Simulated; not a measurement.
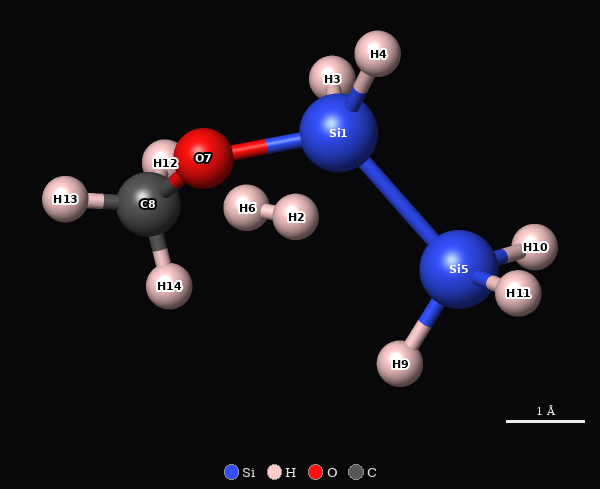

**Figure 1.** The input geometry (ball-and-stick view, seen at a tilt; atoms are numbered from 1 in the order of the input).

## Geometry relaxation, with input and output: CH10OSi2

The run: geometry relaxation of CH10OSi2. Method and program: RKS PBE0-D4/def2-TZVP.

The geometry is a transition state displaced along its imaginary mode. The reaction was set up to form Si1–O7 and H2–H6 and to break Si1–H2 and H6–O7 (atoms counted from 1 in the order of the input); sticks are drawn by distance alone. Figures and captions count atoms from 1; the log counts them from 0 in places.

Input file
```yaml
crystal:
  periodic: [false, false, false]
  atoms:
    - {symbol: Si, position_ang: [-0.390353, -0.882221, 0.463896]}
    - {symbol: H, position_ang: [1.269100, -0.209441, 1.326576]}
    - {symbol: H, position_ang: [-1.310283, -1.332542, -0.591147]}
    - {symbol: H, position_ang: [-0.395800, -1.967277, 1.498706]}
    - {symbol: Si, position_ang: [-1.291845, 1.130734, 1.315246]}
    - {symbol: H, position_ang: [1.450544, -0.351337, 0.598360]}
    - {symbol: O, position_ang: [1.019609, -0.859031, -0.610009]}
    - {symbol: C, position_ang: [1.021578, -0.205458, -1.862461]}
    - {symbol: H, position_ang: [-0.680232, 2.258316, 0.563340]}
    - {symbol: H, position_ang: [-2.771652, 1.211616, 1.116943]}
    - {symbol: H, position_ang: [-1.006088, 1.328264, 2.761690]}
    - {symbol: H, position_ang: [0.150703, -0.521932, -2.437515]}
    - {symbol: H, position_ang: [1.929520, -0.483353, -2.403368]}
    - {symbol: H, position_ang: [1.005199, 0.883660, -1.740157]}
basis:
  gaussian: {orbitals: def2-TZVP}
hamiltonian: {xc: pbe0, dispersion: d4}
relax: {f_tol: 0.005, max_steps: 200}
```

Run on 8 threads of Arm Neoverse V1, 23 GiB of memory available, shared host.

Command:
```bash
dft run in.yaml --threads 8 --pin off --events-out ev --progress --plain --max-ram 19148MiB
```

Log
```
Functional definition: PBE0
  name "PBE0"
  cite "Adamo & Barone, J. Chem. Phys. 110, 6158 (1999) doi:10.1063/1.478522"
  cite "Perdew, Burke & Ernzerhof, Phys. Rev. Lett. 77, 3865 (1996) doi:10.1103/PhysRevLett.77.3865"
  parent pbe
  parameter a = 0.25
  parameter kappa = 0.804
  parameter beta = 0.06672455060314922
  exchange = (1 - a)*pbe_x(kappa = kappa, mu = beta*pi^2/3) + a*exact_x
  correlation = pbe_c(beta = beta)
1307 factors; their error is unknown
mean field evaluation 1: about -18987.3182 eV, gradient 4.8e1 eV
mean field evaluation 2: about -18979.6642 eV, gradient 7.9e1 eV
mean field evaluation 4: about -18991.7475 eV, gradient 3.8e0 eV
mean field evaluation 8: about -18991.7770 eV, gradient 2.9e-2 eV
mean field evaluation 16: about -18991.8402 eV, gradient 1.7e-5 eV
mean field -18991.84024837 eV, -697.9372559959 hartree, gradient 1.7e-5 eV, S^2 0.000000; 0 other end points of the search recorded, 0 dependent functions left out
the calculation of the forces begins
reference -18991.84028666 eV, -697.9372574030 hartree; 26, 26 occupied and 170, 170 virtual orbitals, 1307 factors
relax step   1: F+E_penalty+E_count = -18992.08313975 eV  Δ(F+E_penalty+E_count) = +0.000e0 eV  max|allowed force component| = 2.455e0 eV/Å  Δτ_max = 0.0000 Å  (27 SCF iters, accepted)
these checks for a lower state are left out or cut short: starts, cluster_reference, orbital_swaps, neighbouring_geometries, increment
1307 factors; their error is unknown
mean field -18992.36909799 eV, -697.9566908608 hartree, gradient 1.1e-5 eV, S^2 0.000000; 0 other end points of the search recorded, 0 dependent functions left out
[... from here on the field's lines of each further geometry are left out, up to the last ...]
relax step   2: F+E_penalty+E_count = -18992.61590603 eV  Δ(F+E_penalty+E_count) = -5.328e-1 eV  max|allowed force component| = 1.859e0 eV/Å  Δτ_max = 0.1995 Å  (30 SCF iters, accepted)
relax step   3: F+E_penalty+E_count = -18993.08997974 eV  Δ(F+E_penalty+E_count) = -4.741e-1 eV  max|allowed force component| = 2.001e0 eV/Å  Δτ_max = 0.1994 Å  (30 SCF iters, accepted)
relax step   4: F+E_penalty+E_count = -18993.36932665 eV  Δ(F+E_penalty+E_count) = -2.793e-1 eV  max|allowed force component| = 1.060e0 eV/Å  Δτ_max = 0.1948 Å  (29 SCF iters, accepted)
relax step   5: F+E_penalty+E_count = -18993.52131786 eV  Δ(F+E_penalty+E_count) = -1.520e-1 eV  max|allowed force component| = 4.343e-1 eV/Å  Δτ_max = 0.2000 Å  (29 SCF iters, accepted)
relax step   6: F+E_penalty+E_count = -18993.58313582 eV  Δ(F+E_penalty+E_count) = -6.182e-2 eV  max|allowed force component| = 2.892e-1 eV/Å  Δτ_max = 0.1999 Å  (30 SCF iters, accepted)
relax step   7: F+E_penalty+E_count = -18993.61122389 eV  Δ(F+E_penalty+E_count) = -2.809e-2 eV  max|allowed force component| = 2.017e-1 eV/Å  Δτ_max = 0.1999 Å  (30 SCF iters, accepted)
relax step   8: F+E_penalty+E_count = -18993.60797052 eV  Δ(F+E_penalty+E_count) = +3.253e-3 eV  max|allowed force component| = 5.276e-1 eV/Å  Δτ_max = 0.1950 Å  (30 SCF iters, rejected (line search))
relax step   9: F+E_penalty+E_count = -18993.62206344 eV  Δ(F+E_penalty+E_count) = -1.084e-2 eV  max|allowed force component| = 9.680e-2 eV/Å  Δτ_max = 0.0975 Å  (30 SCF iters, accepted)
relax step  10: F+E_penalty+E_count = -18993.62819585 eV  Δ(F+E_penalty+E_count) = -6.132e-3 eV  max|allowed force component| = 3.602e-2 eV/Å  Δτ_max = 0.1000 Å  (29 SCF iters, accepted)
relax step  11: F+E_penalty+E_count = -18993.63241683 eV  Δ(F+E_penalty+E_count) = -4.221e-3 eV  max|allowed force component| = 2.679e-1 eV/Å  Δτ_max = 0.1449 Å  (30 SCF iters, accepted)
relax step  12: F+E_penalty+E_count = -18993.63507829 eV  Δ(F+E_penalty+E_count) = -2.661e-3 eV  max|allowed force component| = 1.767e-1 eV/Å  Δτ_max = 0.0786 Å  (30 SCF iters, accepted)
relax step  13: F+E_penalty+E_count = -18993.63909835 eV  Δ(F+E_penalty+E_count) = -4.020e-3 eV  max|allowed force component| = 9.328e-2 eV/Å  Δτ_max = 0.1584 Å  (30 SCF iters, accepted)
relax step  14: F+E_penalty+E_count = -18993.63834883 eV  Δ(F+E_penalty+E_count) = +7.495e-4 eV  max|allowed force component| = 1.980e-1 eV/Å  Δτ_max = 0.1413 Å  (29 SCF iters, rejected (line search))
relax step  15: F+E_penalty+E_count = -18993.64265859 eV  Δ(F+E_penalty+E_count) = -3.560e-3 eV  max|allowed force component| = 8.339e-2 eV/Å  Δτ_max = 0.0702 Å  (30 SCF iters, accepted)
relax step  16: F+E_penalty+E_count = -18993.64510047 eV  Δ(F+E_penalty+E_count) = -2.442e-3 eV  max|allowed force component| = 1.231e-1 eV/Å  Δτ_max = 0.0974 Å  (30 SCF iters, accepted)
relax step  17: F+E_penalty+E_count = -18993.64606250 eV  Δ(F+E_penalty+E_count) = -9.620e-4 eV  max|allowed force component| = 1.110e-1 eV/Å  Δτ_max = 0.0406 Å  (29 SCF iters, accepted)
relax step  18: F+E_penalty+E_count = -18993.64754040 eV  Δ(F+E_penalty+E_count) = -1.478e-3 eV  max|allowed force component| = 5.794e-2 eV/Å  Δτ_max = 0.0726 Å  (30 SCF iters, accepted)
relax step  19: F+E_penalty+E_count = -18993.64829092 eV  Δ(F+E_penalty+E_count) = -7.505e-4 eV  max|allowed force component| = 4.598e-2 eV/Å  Δτ_max = 0.0785 Å  (30 SCF iters, accepted)
relax step  20: F+E_penalty+E_count = -18993.64857560 eV  Δ(F+E_penalty+E_count) = -2.847e-4 eV  max|allowed force component| = 3.312e-2 eV/Å  Δτ_max = 0.0546 Å  (30 SCF iters, accepted)
relax step  21: F+E_penalty+E_count = -18993.64871748 eV  Δ(F+E_penalty+E_count) = -1.419e-4 eV  max|allowed force component| = 3.281e-2 eV/Å  Δτ_max = 0.0162 Å  (32 SCF iters, accepted)
relax step  22: F+E_penalty+E_count = -18993.64880579 eV  Δ(F+E_penalty+E_count) = -8.832e-5 eV  max|allowed force component| = 1.292e-2 eV/Å  Δτ_max = 0.0052 Å  (22 SCF iters, accepted)
relax step  23: F+E_penalty+E_count = -18993.64882940 eV  Δ(F+E_penalty+E_count) = -2.360e-5 eV  max|allowed force component| = 9.360e-3 eV/Å  Δτ_max = 0.0075 Å  (23 SCF iters, accepted)
relax step  24: F+E_penalty+E_count = -18993.64856912 eV  Δ(F+E_penalty+E_count) = +2.603e-4 eV  max|allowed force component| = 5.192e-2 eV/Å  Δτ_max = 0.0039 Å  (32 SCF iters, rejected (line search))
relax step  25: F+E_penalty+E_count = -18993.64884439 eV  Δ(F+E_penalty+E_count) = -1.500e-5 eV  max|allowed force component| = 2.340e-3 eV/Å  Δτ_max = 0.0019 Å  (22 SCF iters, accepted)
relax step  26: F+E_penalty+E_count = -18993.64886019 eV  Δ(F+E_penalty+E_count) = -1.579e-5 eV  max|allowed force component| = 3.376e-3 eV/Å  Δτ_max = 0.0060 Å  (23 SCF iters, accepted)
relax step  27: F+E_penalty+E_count = -18993.64886910 eV  Δ(F+E_penalty+E_count) = -8.911e-6 eV  max|allowed force component| = 4.107e-3 eV/Å  Δτ_max = 0.0099 Å  (32 SCF iters, accepted)
the calculation of the forces begins
reference -18993.41601634 eV, -697.9951644006 hartree; 26, 26 occupied and 170, 170 virtual orbitals, 1307 factors
relax step  28: F+E_penalty+E_count = -18993.64887637 eV  Δ(F+E_penalty+E_count) = -7.272e-6 eV  max|allowed force component| = 3.305e-3 eV/Å  Δτ_max = 0.0070 Å  (23 SCF iters, accepted)
```

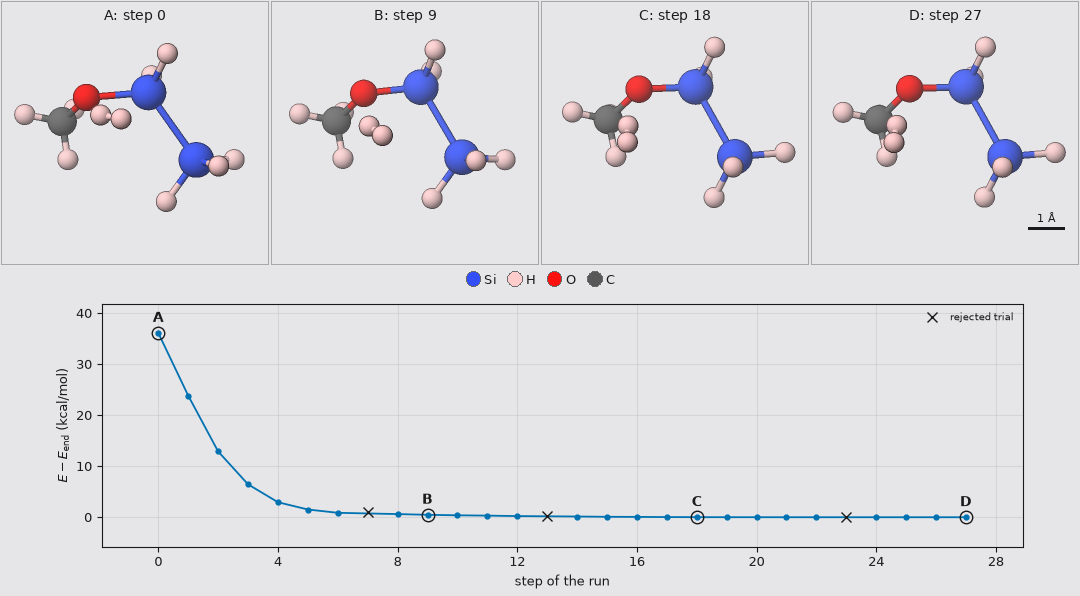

**Figure 2.** Frames of the relaxation (ball-and-stick view, seen at a tilt) above the curves, on which the letters mark them (the first geometry is step 0 here and step 1 in the log).

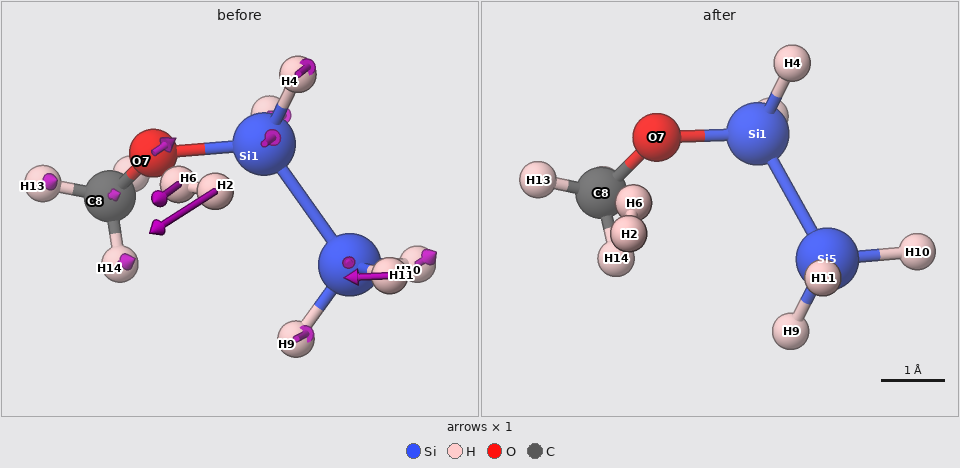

**Figure 3.** Before (left) and after (right) the relaxation, at one scale (ball-and-stick view, seen at a tilt). The pink arrows give the displacements, at true length. H2 moves most after the best rigid fit: 1.62 Å. By element the largest moves are H 1.62 Å, Si 0.68 Å, O 0.51 Å, C 0.24 Å. Among the contacts that change: Si1–O7 1.773 → 1.649 Å, Si1–H3 1.470 → 1.494 Å, H2–H6 0.764 → 0.747 Å, Si1–H4 1.499 → 1.484 Å. Among the angles that change: H3–Si1–O7 93.8° → 110.0°, H4–Si1–O7 115.5° → 105.9°, Si5–Si1–O7 120.7° → 112.6°. Over 27 geometry steps the energy falls by 36.1 kcal/mol. The largest force component goes from 2.5 to 0.0033 eV/Å. The line search rejected the trial steps at points 7, 13, 23 (counted from 0) and went back. (Atoms are counted from 1 in the order of the input.)

```
1307 factors; their error is unknown
mean field -18993.41597621 eV, -697.9951629259 hartree, gradient 3.3e-5 eV, S^2 0.000000; 1 other end points of the search recorded, 0 dependent functions left out
the calculation of the forces begins
reference -18993.41601634 eV, -697.9951644006 hartree; 26, 26 occupied and 170, 170 virtual orbitals, 1307 factors
Total energy: -18993.64891650 eV, -698.0037233236 hartree
Atom 0 at    -0.942001    -1.024143     0.049729 Å, force    -0.000162     0.000924     0.001488 eV/Å
Atom 1 at     2.707615     0.368782     1.609246 Å, force     0.001086     0.000313    -0.000417 eV/Å
Atom 2 at    -1.935748    -1.259943    -1.040921 Å, force    -0.000120     0.001574     0.000297 eV/Å
Atom 3 at    -1.023808    -2.133463     1.032070 Å, force    -0.000022    -0.000613    -0.000008 eV/Å
Atom 4 at    -1.440542     1.029663     1.077463 Å, force    -0.002519     0.000701    -0.001540 eV/Å
Atom 5 at     2.301074    -0.103837     1.197110 Å, force    -0.001420    -0.000366     0.000327 eV/Å
Atom 6 at     0.589275    -1.073766    -0.560324 Å, force     0.003305    -0.003300    -0.000003 eV/Å
Atom 7 at     1.014656    -0.230188    -1.605341 Å, force     0.000158     0.002145    -0.002121 eV/Å
Atom 8 at    -1.298338     2.157233     0.114737 Å, force     0.000114     0.000724    -0.000202 eV/Å
Atom 9 at    -2.850860     1.003727     1.555340 Å, force    -0.000292    -0.000266     0.000224 eV/Å
Atom 10 at    -0.547034     1.288767     2.238061 Å, force     0.001047    -0.001320     0.000231 eV/Å
Atom 11 at     0.377028    -0.334578    -2.491055 Å, force    -0.000636    -0.000988     0.000817 eV/Å
Atom 12 at     2.033469    -0.510692    -1.876898 Å, force    -0.000424    -0.000209     0.001283 eV/Å
Atom 13 at     1.015216     0.822437    -1.299117 Å, force    -0.000115     0.000681    -0.000377 eV/Å
Dipole moment:    -0.001351     0.122398    -0.188626 e Å
```

Trajectory as extended XYZ (Å, eV, eV/Å), 7 of the 28 frames kept, from step=1 to step=28
```
14
Properties=species:S:1:pos:R:3:forces:R:3 step=1 energy=-18992.08314
Si   -0.3904   -0.8822    0.4639    0.3028  -0.1643  -0.9356
H     1.2691   -0.2094    1.3266    0.0567   0.6103   2.4546
H    -1.3103   -1.3325   -0.5911   -0.5386  -0.1597  -0.2087
H    -0.3958   -1.9673    1.4987    0.2895   0.2297  -0.2330
Si   -1.2918    1.1307    1.3152    0.0975  -0.0331  -0.1175
H     1.4505   -0.3513    0.5984    1.0994   0.3162   0.1520
O     1.0196   -0.8590   -0.6100   -1.1509  -0.5699  -0.9302
C     1.0216   -0.2055   -1.8625   -0.2092  -0.2009   0.0241
H    -0.6802    2.2583    0.5633    0.0202   0.0745  -0.0149
H    -2.7717    1.2116    1.1169    0.1233  -0.1076  -0.0104
H    -1.0061    1.3283    2.7617    0.0438  -0.0536  -0.0142
H     0.1507   -0.5219   -2.4375   -0.0513   0.1028  -0.2176
H     1.9295   -0.4834   -2.4034   -0.0568  -0.0386   0.0614
H     1.0052    0.8837   -1.7402   -0.0266  -0.0058  -0.0100
14
Properties=species:S:1:pos:R:3:forces:R:3 step=5 energy=-18993.52132
Si   -0.5928   -0.9545    0.2083   -0.0864  -0.0324  -0.1144
H     1.6418    0.0229    1.8513    0.1858   0.0226  -0.1229
H    -1.6692   -1.4216   -0.7428    0.2026   0.0712   0.2066
H    -0.3590   -1.9552    1.2798   -0.0727  -0.0599  -0.0652
Si   -1.2529    1.0787    1.2040   -0.1931   0.0320  -0.1437
H     1.8009   -0.1239    1.1258    0.0128   0.1005   0.4343
O     0.8329   -0.8477   -0.6218   -0.1711  -0.0849  -0.3732
C     0.9331   -0.2224   -1.8849    0.0688  -0.0247   0.1627
H    -0.6516    2.2503    0.5058   -0.0021  -0.0331  -0.0188
H    -2.7411    1.1972    1.1090    0.0987   0.0271   0.0378
H    -0.8678    1.1524    2.6358    0.0278  -0.0339   0.0429
H     0.1013   -0.4971   -2.5424   -0.0168  -0.0034  -0.0118
H     1.8670   -0.5467   -2.3486   -0.0292   0.0092  -0.0074
H     0.9574    0.8677   -1.7793   -0.0250   0.0096  -0.0269
14
Properties=species:S:1:pos:R:3:forces:R:3 step=10 energy=-18993.62820
Si   -0.7224   -1.0219    0.1352    0.0070   0.0072  -0.0099
H     2.1195    0.2218    2.0610    0.0087  -0.0017  -0.0264
H    -1.8036   -1.4257   -0.8130   -0.0024   0.0078  -0.0072
H    -0.5628   -2.0721    1.1713   -0.0058  -0.0006  -0.0011
Si   -1.2954    1.0431    1.1173    0.0146  -0.0026  -0.0012
H     2.0626   -0.0597    1.3699    0.0073   0.0072   0.0360
O     0.7179   -0.9569   -0.6679   -0.0200  -0.0228   0.0149
C     0.8942   -0.2093   -1.8484   -0.0082   0.0012  -0.0037
H    -0.7172    2.1660    0.3265   -0.0116  -0.0034  -0.0028
H    -2.7745    1.2127    1.1502    0.0010  -0.0090   0.0018
H    -0.7793    1.1408    2.5090    0.0035   0.0046  -0.0070
H     0.1053   -0.4200   -2.5810    0.0083   0.0059   0.0056
H     1.8543   -0.4860   -2.2871    0.0020   0.0075   0.0046
H     0.9015    0.8671   -1.6430   -0.0045  -0.0013  -0.0036
14
Properties=species:S:1:pos:R:3:forces:R:3 step=15 energy=-18993.64266
Si   -0.8535   -1.0277    0.0788    0.0359  -0.0189  -0.0532
H     2.4900    0.3474    1.9139   -0.0192  -0.0356  -0.0556
H    -1.8913   -1.3177   -0.9577    0.0139   0.0037   0.0068
H    -0.8402   -2.1279    1.0763   -0.0018   0.0255  -0.0050
Si   -1.3730    1.0287    1.0931   -0.0203   0.0834   0.0676
H     2.2447   -0.0656    1.3391    0.0156   0.0338   0.0474
O     0.6445   -1.0268   -0.6168   -0.0451   0.0282  -0.0159
C     0.9486   -0.2291   -1.7404   -0.0109  -0.0436   0.0243
H    -1.0319    2.1702    0.1939   -0.0099  -0.0540   0.0130
H    -2.8354    1.0979    1.3842    0.0565  -0.0255  -0.0146
H    -0.6293    1.2100    2.3719   -0.0188  -0.0103  -0.0493
H     0.2371   -0.3989   -2.5584    0.0220   0.0026   0.0239
H     1.9477   -0.4980   -2.0885   -0.0202   0.0074   0.0106
H     0.9420    0.8375   -1.4892    0.0024   0.0034   0.0000
14
Properties=species:S:1:pos:R:3:forces:R:3 step=19 energy=-18993.64829
Si   -0.9241   -1.0186    0.0537    0.0274  -0.0028  -0.0197
H     2.6484    0.3646    1.6786   -0.0151  -0.0204  -0.0252
H    -1.9171   -1.2562   -1.0385    0.0035   0.0067   0.0165
H    -1.0011   -2.1306    1.0344    0.0017   0.0094  -0.0052
Si   -1.4249    1.0320    1.0863   -0.0278   0.0051   0.0187
H     2.2753   -0.0882    1.2140    0.0163   0.0205   0.0253
O     0.6060   -1.0622   -0.5628    0.0041   0.0288  -0.0460
C     1.0087   -0.2363   -1.6333   -0.0273  -0.0120   0.0175
H    -1.2738    2.1660    0.1314   -0.0013  -0.0124   0.0059
H    -2.8420    0.9996    1.5490    0.0265   0.0105  -0.0047
H    -0.5438    1.2857    2.2591   -0.0135  -0.0089  -0.0205
H     0.3487   -0.3543   -2.5022    0.0218   0.0036   0.0298
H     2.0203   -0.5234   -1.9250   -0.0089  -0.0073   0.0083
H     1.0192    0.8218   -1.3447   -0.0074  -0.0207  -0.0008
14
Properties=species:S:1:pos:R:3:forces:R:3 step=23 energy=-18993.64883
Si   -0.9362   -1.0225    0.0495    0.0063  -0.0025   0.0024
H     2.6889    0.3712    1.6219   -0.0076  -0.0091  -0.0081
H    -1.9294   -1.2570   -1.0418   -0.0002   0.0003   0.0000
H    -1.0180   -2.1324    1.0313   -0.0006  -0.0002  -0.0007
Si   -1.4359    1.0299    1.0792    0.0001   0.0005  -0.0001
H     2.2815   -0.0996    1.2075    0.0092   0.0094   0.0077
O     0.5953   -1.0723   -0.5610   -0.0055   0.0070  -0.0059
C     1.0151   -0.2323   -1.6117   -0.0010  -0.0019   0.0032
H    -1.2988    2.1584    0.1168   -0.0003   0.0001   0.0007
H    -2.8449    0.9996    1.5610   -0.0001   0.0011  -0.0002
H    -0.5397    1.2897    2.2377   -0.0012  -0.0007  -0.0011
H     0.3669   -0.3334   -2.4903    0.0050   0.0013   0.0030
H     2.0291   -0.5201   -1.8937   -0.0023   0.0010  -0.0001
H     1.0261    0.8208   -1.3064   -0.0019  -0.0064  -0.0007
14
Properties=species:S:1:pos:R:3:forces:R:3 step=28 energy=-18993.64888
Si   -0.9420   -1.0241    0.0497   -0.0002   0.0009   0.0015
H     2.7076    0.3688    1.6092    0.0011   0.0003  -0.0004
H    -1.9357   -1.2599   -1.0409   -0.0001   0.0016   0.0003
H    -1.0238   -2.1335    1.0321    0.0000  -0.0006   0.0000
Si   -1.4405    1.0297    1.0775   -0.0025   0.0007  -0.0015
H     2.3011   -0.1038    1.1971   -0.0014  -0.0004   0.0003
O     0.5893   -1.0738   -0.5603    0.0033  -0.0033   0.0000
C     1.0147   -0.2302   -1.6053    0.0002   0.0021  -0.0021
H    -1.2983    2.1572    0.1147    0.0001   0.0007  -0.0002
H    -2.8509    1.0037    1.5553   -0.0003  -0.0003   0.0002
H    -0.5470    1.2888    2.2381    0.0010  -0.0013   0.0002
H     0.3770   -0.3346   -2.4911   -0.0006  -0.0010   0.0008
H     2.0335   -0.5107   -1.8769   -0.0004  -0.0002   0.0013
H     1.0152    0.8224   -1.2991   -0.0001   0.0007  -0.0004
```

Summary

| quantity | value |
| --- | --- |
| outcome | converged |
| total energy | −18993.6489 eV |
| mean-field energy | −18993.4160 eV |
| dispersion energy | −0.2329 eV |
| SCF solution under orbital rotations | stable |
| largest force (length of the vector) at the end | 0.005 eV/Å |
| dipole moment | 1.08 D |
| wall time | 49 s (CPU time 5.7 min) |
| peak memory | 0.53 GiB |
